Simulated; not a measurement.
# Magnetic order in a calculation of MnGa₂S₄

MnGa₂S₄, tetragonal, space group I4̄ (No. 82). Collinear spins, PBEsol+U. Red arrows stand for moments up, blue ones for moments down; the arrows' direction in space is only a way to draw them. Other atoms are drawn small. Thin lines mark a cell that repeats in the calculation.

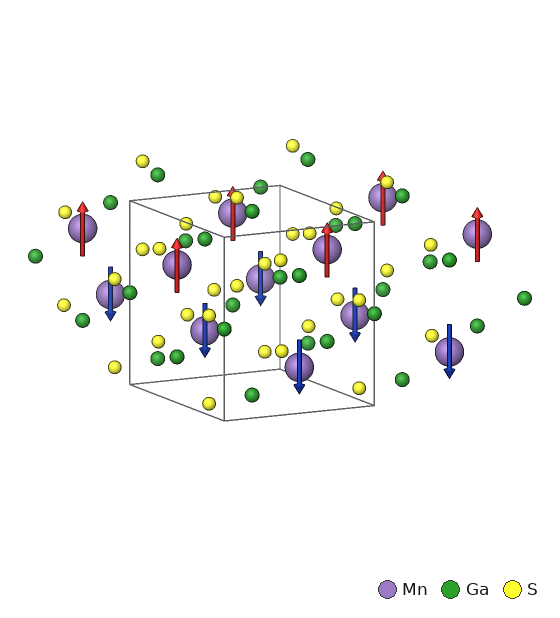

The Mn atoms carry 4.28 μB each, as the program attributes them to the atoms. Counted once each, as many moments point up as down, so the order is antiferromagnetic; the picture shows some atoms more than once. Seen from any one Mn atom, all four Mn at 5.45 Å are antiparallel; of the 8 Mn at 6.43 Å, 4 are parallel and 4 antiparallel. Whether this order is the lowest in energy takes runs of other orders to tell.

The run (SCF, PBEsol+U, spin-polarised, MnGa2S4, 14 atoms, k-mesh 8×8×4, cutoff 420 eV) took 79 s on 4 threads of Arm Neoverse V1, shared host.
